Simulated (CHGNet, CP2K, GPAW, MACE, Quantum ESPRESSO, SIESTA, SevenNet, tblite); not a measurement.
## Quantum ESPRESSO on generalised stacking fault on (110) of BePd (80 atoms): settings compared

How far do other settings of Quantum ESPRESSO move the forces in generalised stacking fault on (110) of BePd (80 atoms)? One run of the same program serves as the yardstick.

Main program and level: Quantum ESPRESSO 7.5; the method is named at each step.

## 1. Starting point

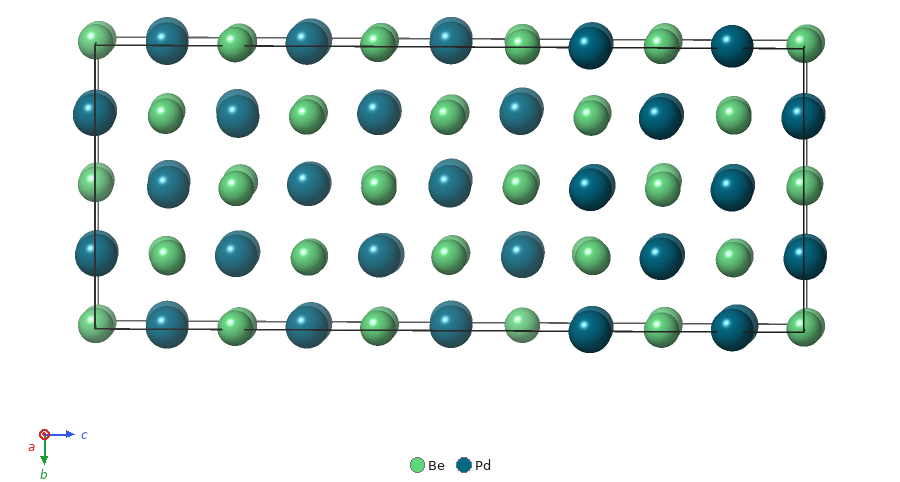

The starting structure, seen from the side, with the c axis across the page (beryllium green, palladium blue). Some periodic images of atoms are drawn too.

The cell holds 80 atoms: 40 Be and 40 Pd. Cell: a = 5.626 Å, b = 7.956 Å, c = 20.002 Å, α = 90.0°, β = 83.9°, γ = 90.0°. It derives from BePd (CsCl-type). CsCl-type BePd (a = 2.813 Å), cell with z along [110], 2 x 2 x 5 periods; the third cell vector is tilted by 0.750 of [001] and lengthened by 0 Å, so the cell holds one fault; displaced by a Gaussian of 0.01 Å. Then every atom was moved at random, 0.03 Å r.m.s. a Cartesian component. The structure's axis is c.

The yardstick, on the same geometry:

| Property | Result |
| --- | --- |
| method | Kohn-Sham DFT, PBE, SSSP efficiency 1.3.0 pseudopotentials, plane waves (Quantum ESPRESSO 7.5); sssp-pbe-1.3.0-efficiency, cutoffs 55/440 Ry, Γ point |
| r.m.s. force component | 0.3677 eV/Å |
| longest force | 1.658 eV/Å |
| pressure | 7.469 GPa |
| time | 2.5 min on 4 MPI ranks of Arm Neoverse V1, shared host |
| CPU time | 9.9 min |

## 2. PBE, sssp-1.3.0-efficiency, 25/200 Ry

Method: Kohn-Sham DFT, PBE, SSSP efficiency 1.3.0 pseudopotentials, plane waves.

pw.in

```
&control
  calculation = 'scf'
  pseudo_dir = './pseudo'
  outdir = './tmp'
  disk_io = 'none'
  tprnfor = .true.
  tstress = .true.
/
&system
  ibrav = 0
  nat = 80
  ntyp = 2
  ecutwfc = 25
  ecutrho = 200
  nosym = .true.
  occupations = 'smearing'
  smearing = 'fd'
  degauss = 0.003675
/
&electrons
  conv_thr = 4.0e-07
  electron_maxstep = 100
  mixing_beta = 0.2
  mixing_mode = 'local-TF'
  diagonalization = 'david'
/
ATOMIC_SPECIES
Be 9.012 Be.upf
Pd 106.420 Pd.upf
CELL_PARAMETERS angstrom
5.62600 0.00000 0.00000
0.00000 7.95637 0.00000
2.10975 0.00000 19.89091
ATOMIC_POSITIONS crystal
Be 0.61801 0.99881 0.99923
Pd 0.20993 0.99751 0.09857
Be 0.11973 0.00236 0.00127
Pd 0.72255 0.00119 0.10046
Be 0.61152 0.50175 0.99901
Pd 0.21759 0.50048 0.10107
Be 0.11893 0.50121 0.99882
Pd 0.70925 0.50743 0.10219
Be 0.95660 0.25028 0.09935
Pd 0.16978 0.25109 0.19720
Be 0.46044 0.24602 0.10015
Pd 0.67237 0.25844 0.20032
Be 0.93319 0.99733 0.19739
Pd 0.13338 0.00191 0.30077
Be 0.41231 0.00063 0.20115
Pd 0.63435 0.00085 0.29743
Be 0.95150 0.74880 0.10262
Pd 0.18565 0.74877 0.19951
Be 0.45898 0.74904 0.09826
Pd 0.67032 0.74951 0.19781
Be 0.92674 0.50470 0.19889
Pd 0.13665 0.50598 0.29980
Be 0.42057 0.49638 0.20248
Pd 0.63577 0.49878 0.29939
Be 0.89772 0.25202 0.29829
Pd 0.09782 0.25194 0.39874
Be 0.39069 0.25131 0.30078
Pd 0.59795 0.24864 0.39817
Be 0.85613 0.99635 0.39856
Pd 0.06520 0.99599 0.49854
Be 0.34642 0.99762 0.40090
Pd 0.55763 0.99874 0.50037
Be 0.87732 0.74984 0.30060
Pd 0.09147 0.75792 0.40266
Be 0.39316 0.75709 0.30125
Pd 0.60450 0.75008 0.39936
Be 0.85157 0.50225 0.40004
Pd 0.05485 0.49590 0.49859
Be 0.35249 0.49951 0.39778
Pd 0.55882 0.50342 0.49858
Be 0.81430 0.25334 0.49717
Pd 0.02354 0.24494 0.59891
Be 0.31237 0.24933 0.50023
Pd 0.52954 0.24760 0.59848
Be 0.77031 0.00528 0.60242
Pd 0.99132 0.00207 0.69829
Be 0.27838 0.00051 0.59989
Pd 0.49046 0.99997 0.69945
Be 0.80547 0.74658 0.49866
Pd 0.02400 0.75095 0.60022
Be 0.31633 0.74560 0.50145
Pd 0.51565 0.75206 0.60078
Be 0.77599 0.49950 0.59925
Pd 0.98901 0.50137 0.69898
Be 0.27561 0.49623 0.59959
Pd 0.49045 0.49926 0.70224
[... 20 atom lines left out ...]
Be 0.66666 0.75433 0.89951
Pd 0.88096 0.74413 0.00125
Be 0.16226 0.75629 0.90068
Pd 0.37437 0.74524 0.00034
K_POINTS gamma
```

The run is started by

```bash
$ OMP_NUM_THREADS=1 mpirun -np 2 pw.x -in pw.in > output.txt
```

Output:

```text
Program PWSCF
     gamma-point specific algorithms are used
     Parallelization info
     sticks:   dense  smooth     PW     G-vecs:    dense   smooth      PW
     Min        1269     633    157               143481    50699    6335
     Max        1272     634    158               143496    50708    6342
     Sum        2541    1267    315               286977   101407   12677
     bravais-lattice index     =            0
     lattice parameter (alat)  =      10.6316  a.u.
     unit-cell volume          =    6008.4984 (a.u.)^3
     number of atoms/cell      =           80
     number of atomic types    =            2
     number of electrons       =       880.00
     number of Kohn-Sham states=          528
     kinetic-energy cutoff     =      25.0000  Ry
     charge density cutoff     =     200.0000  Ry
     scf convergence threshold =      4.0E-07
     mixing beta               =       0.2000
     number of iterations used =            8  local-TF  mixing
     Exchange-correlation= PBE
                           (   1   4   3   4   0   0   0)
     crystal axes: (cart. coord. in units of alat)
               a(1) = (   1.000000   0.000000   0.000000 )
               a(2) = (   0.000000   1.414214   0.000000 )
               a(3) = (   0.375000   0.000000   3.535533 )
     reciprocal axes: (cart. coord. in units 2 pi/alat)
               b(1) = (  1.000000  0.000000 -0.106066 )
               b(2) = (  0.000000  0.707106  0.000000 )
               b(3) = (  0.000000  0.000000  0.282843 )
     PseudoPot. # 1 for Be:
     Pseudo is Ultrasoft, Zval =  4.0
     PseudoPot. # 2 for Pd:
     Pseudo is Norm-conserving, Zval = 18.0
     atomic species   valence    mass     pseudopotential
     Be                4.00     9.01200     Be( 1.00)
     Pd               18.00   106.42000     Pd( 1.00)
     No symmetry found
   Cartesian axes
     number of k points=     1  Fermi-Dirac smearing, width (Ry)=  0.0037
                       cart. coord. in units 2pi/alat
        k(    1) = (   0.0000000   0.0000000   0.0000000), wk =   2.0000000
     Dense  grid:   143489 G-vectors     FFT dimensions: (  48,  72, 180)
     Smooth grid:    50704 G-vectors     FFT dimensions: (  36,  48, 125)
     Initial potential from superposition of free atoms
     starting charge     879.9797, renormalised to     880.0000
     Starting wfcs are  600 randomized atomic wfcs
     Self-consistent Calculation
     iteration #  1     ecut=    25.00 Ry     beta= 0.20
     Threshold (ethr) on eigenvalues was too large:
     Diagonalizing with lowered threshold
     total energy              =  -11229.02383369 Ry
     estimated scf accuracy    <       6.93136236 Ry
     iteration #  2     ecut=    25.00 Ry     beta= 0.20
     total energy              =  -11227.04921161 Ry
     estimated scf accuracy    <       4.29596872 Ry
     iteration #  3     ecut=    25.00 Ry     beta= 0.20
     total energy              =  -11227.80533671 Ry
     estimated scf accuracy    <       0.28110611 Ry
     iteration #  4     ecut=    25.00 Ry     beta= 0.20
     total energy              =  -11227.73126122 Ry
     estimated scf accuracy    <       0.16954244 Ry
     iteration #  5     ecut=    25.00 Ry     beta= 0.20
     total energy              =  -11227.74248318 Ry
     estimated scf accuracy    <       0.06678448 Ry
     iteration #  6     ecut=    25.00 Ry     beta= 0.20
     total energy              =  -11227.74721380 Ry
     estimated scf accuracy    <       0.01044420 Ry
     iteration #  7     ecut=    25.00 Ry     beta= 0.20
     total energy              =  -11227.74754453 Ry
     estimated scf accuracy    <       0.00074935 Ry
     iteration #  8     ecut=    25.00 Ry     beta= 0.20
     total energy              =  -11227.74751400 Ry
     estimated scf accuracy    <       0.00069085 Ry
     iteration #  9     ecut=    25.00 Ry     beta= 0.20
     total energy              =  -11227.74749424 Ry
     estimated scf accuracy    <       0.00091629 Ry
     iteration # 10     ecut=    25.00 Ry     beta= 0.20
     total energy              =  -11227.74755437 Ry
     estimated scf accuracy    <       0.00006338 Ry
     iteration # 11     ecut=    25.00 Ry     beta= 0.20
     total energy              =  -11227.74757295 Ry
     estimated scf accuracy    <       0.00000518 Ry
     iteration # 12     ecut=    25.00 Ry     beta= 0.20
     total energy              =  -11227.74758472 Ry
     estimated scf accuracy    <       0.00000132 Ry
     iteration # 13     ecut=    25.00 Ry     beta= 0.20
     End of self-consistent calculation
          k = 0.0000 0.0000 0.0000 (  6339 PWs)   bands (ev):
   -83.0178 -83.0098 -82.9966 -82.9512 -82.9401 -82.8850 -82.8760 -82.8527
   -82.8063 -82.7904 -82.7830 -82.7755 -82.7750 -82.7684 -82.7595 -82.7547
   -82.7491 -82.7422 -82.7357 -82.7348 -82.7311 -82.7285 -82.7256 -82.7228
   -82.7215 -82.7174 -82.7150 -82.7098 -82.7055 -82.7046 -82.7002 -82.6940
   -82.6831 -82.6736 -82.6708 -82.6640 -82.6627 -82.6572 -82.6552 -82.6489
   -71.3849 -71.3743 -71.3353 -71.3316 -71.3051 -71.2968 -71.2901 -71.2771
   -71.2603 -71.2507 -71.2461 -71.2426 -71.2383 -71.2369 -71.2305 -71.2298
   -71.2288 -71.2263 -71.2240 -71.2209 -71.2157 -71.2134 -71.2090 -71.2053
   -71.2015 -71.1992 -71.1963 -71.1944 -71.1894 -71.1893 -71.1869 -71.1794
   -71.1788 -71.1749 -71.1673 -71.1605 -71.1566 -71.1434 -71.1427 -71.1258
   -36.2499 -36.2400 -36.1829 -36.1753 -36.1632 -36.1432 -36.1388 -36.1309
   -36.1172 -36.1130 -36.1077 -36.1068 -36.1045 -36.0894 -36.0848 -36.0831
[...]
22.9439  22.9608  22.9745  23.0085  23.0704  23.0880  23.1064  23.1281
    23.1697  23.2542  23.2732  23.3255  23.3888  23.3941  23.4866  23.5147
    23.5218  23.5384  23.9018  23.9885  23.9968  24.0130  24.0470  24.1134
    24.1325  24.1722  24.3101  24.3709  24.3942  24.4495  24.4746  24.5436
    24.5765  24.6123  24.6398  24.6537  24.6897  24.7070  24.7505  24.7964
     the Fermi energy is    17.1518 ev
!    total energy              =  -11227.74760547 Ry
     estimated scf accuracy    <       0.00000006 Ry
     smearing contrib. (-TS)   =      -0.03095924 Ry
     internal energy E=F+TS    =  -11227.71664623 Ry
     The total energy is F=E-TS. E is the sum of the following terms:
     one-electron contribution =   -4309.33002138 Ry
     hartree contribution      =    2390.16196497 Ry
     xc contribution           =   -1187.75546280 Ry
     ewald contribution        =   -8120.79312702 Ry
     convergence has been achieved in  13 iterations
     Forces acting on atoms (cartesian axes, Ry/au):
     atom    1 type  1   force =    -0.01087365   -0.00251622   -0.03500022
     atom    2 type  2   force =     0.00857904    0.00006137    0.02870130
     atom    3 type  1   force =    -0.02874576   -0.00680388   -0.05555519
     atom    4 type  2   force =    -0.04170393    0.01066831    0.00808976
     atom    5 type  1   force =    -0.00007111   -0.00929693   -0.03074804
     atom    6 type  2   force =    -0.02948015   -0.01465486   -0.01161874
     atom    7 type  1   force =    -0.00999648   -0.01066107   -0.03416923
     atom    8 type  2   force =    -0.01168995   -0.02057784   -0.01214520
     atom    9 type  1   force =     0.02004267    0.00401449    0.04315103
     atom   10 type  2   force =     0.01435321   -0.01590482    0.00285202
     atom   11 type  1   force =     0.02207996    0.00709756    0.03598436
     atom   12 type  2   force =    -0.00379843   -0.02820946   -0.00619194
[...]
atom   76 type  2   force =     0.01164832   -0.00092175   -0.00742100
     atom   77 type  1   force =    -0.00741132   -0.00923857   -0.00580446
     atom   78 type  2   force =    -0.00892376    0.01402865   -0.02513429
     atom   79 type  1   force =    -0.00806823   -0.01970583   -0.01537871
     atom   80 type  2   force =     0.01617727    0.01893247   -0.03621849
     Total force =     0.237574     Total SCF correction =     0.001040
     Computing stress (Cartesian axis) and pressure
          total   stress  (Ry/bohr**3)                   (kbar)     P=    -3225.37
  -0.02089490  -0.00000397   0.00011045        -3073.75       -0.58       16.25
  -0.00000397  -0.02261413   0.00001697           -0.58    -3326.65        2.50
   0.00011045   0.00001697  -0.02226777           16.25        2.50    -3275.70
     Message from routine punch:
     Nothing written, as per user request (disk_io='none')
```

Elapsed: 1.9 min, on 2 MPI ranks of Arm Neoverse V1, shared host; peak memory 0.82 GiB.

Banners, paths, timers and routine set-up lines are dropped from the logs unmarked, and long logs keep their key lines alone; longer cuts are marked.

Against the reference:

* r.m.s. force component: 0.3943 eV/Å
* r.m.s. difference of force components: 115.4 meV/Å
* longest difference of force vectors: 601.6 meV/Å
* force difference over r.m.s. force: 31.38 %
* slope of forces against the reference's: 1.026
* correlation of force components: 0.9565
* pressure: -322.5 GPa
* pressure difference: -330 GPa
* energy less the same-level run's: 5421 meV/atom
* r.m.s. force difference from the same-level run: 115.4 meV/Å

This is a coarse setting, run to see what it loses.

Length of the force difference by element (eV/Å):

```tsv
element	atoms	mean	most
Be	40	0.053	0.12
Pd	40	0.24	0.60
```

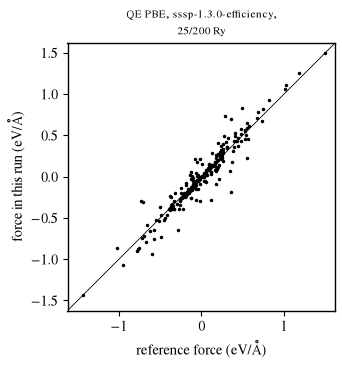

Force components against those of the reference; the line marks equality.

The surroundings of Be5, picked at random, nearest first, numbered as they follow in the input and with coordinates relative to it.

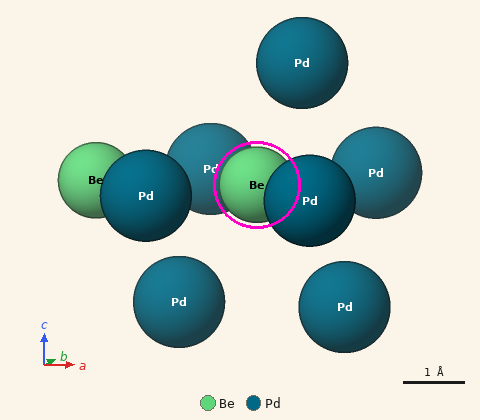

The atoms of the table, within 2.8 Å (arrows a, b, c point along x, y, z); some may hide others; the central atom is ringed.

```tsv
atom	x	y	z	distance (Å)	Fx	Fy	Fz (eV/Å)
Be5	0.00	0.00	0.00	0.00	0.00	-0.24	-0.79
Pd8	0.77	0.05	2.05	2.19	-0.30	-0.53	-0.31
Pd80	-1.33	1.94	0.03	2.35	0.42	0.49	-0.93
Pd72	-1.34	-0.02	-1.99	2.40	0.09	-0.05	0.49
Pd76	-1.36	-2.01	-0.02	2.42	0.30	-0.02	-0.19
Pd78	1.52	1.93	0.04	2.46	-0.23	0.36	-0.65
Pd74	1.47	-2.01	-0.02	2.49	0.05	-0.08	-0.28
Pd70	1.51	0.00	-2.00	2.51	-0.29	-0.15	0.32
Be7	-2.77	0.00	0.00	2.77	-0.26	-0.27	-0.88
```

Forces lie 31 % from the reference's, at 0.38 times its CPU time (on 2 against 4 cores).

The difference per atom is largest on Pd (0.24 eV/Å on average, against 0.053 on Be).

Within one program, basis, potentials and functional, energies share a zero. Each run against its twin at the usual cutoff or grid and solver:

```tsv
run	twin	Δ energy (meV/atom)	Δ force, r.m.s. (meV/Å)	CPU time over the twin's
QE PBE, sssp-1.3.0-efficiency, 25/200 Ry	sssp-1.3.0-efficiency, 55/440 Ry	5421	115	0.38 (this twin ran on 4 cores)
```

## 3. Outcome

```yaml
force_difference_from_the_reference: QE PBE, sssp-1.3.0-efficiency, 25/200 Ry (coarse), 31 %
its_cpu_time: 3.7 min
```

**Reading.** Runs with settings chosen to be coarse differ by 31 % (QE PBE, sssp-1.3.0-efficiency, 25/200 Ry). One electronic-structure run takes under half the reference's CPU time: QE PBE, sssp-1.3.0-efficiency, 25/200 Ry, at 31 % in 3.7 min against 9.9 min; its pressure misses by -330.0 GPa. In pressure, QE PBE, sssp-1.3.0-efficiency, 25/200 Ry misses by -330.0 GPa, at the same functional; a cutoff this low leaves a large Pulay stress. The reference's pressure holds the uncorrected Pulay stress of its 55 Ry basis, so small pressure differences, and their order, may be the reference's own error. The cell is under 6 Å thick along one periodic direction, so every atom has periodic images of itself close by, which move with it and show among its neighbours and in g(r). The reference's stress is far from hydrostatic: its diagonal is 16.6, 0.5, 5.3 GPa, compression counted positive. The host structure and its lattice constant were typed by rule, without a check against the phase diagram. The reference's pressure of 7.5 GPa says that the cell would expand at this level of theory. The electronic-structure runs sample only Γ, in a cell whose shortest periodic width is 6 Å, which is coarse for a cell with partly filled levels.

[Also dropped from logs without a mark: logging warnings of Python, and SIESTA's first energy breakdown and zero terms.]

[Logs are printed without paths, hosts, clocks, repeated set-up lines and the standing remarks that a program may print on its own settings, such as how far it seeks lower states.]

[Hosts, paths, dates, database ids (printed as entryN), source tags and the programs' standing remarks are cut or masked in the printed files.]
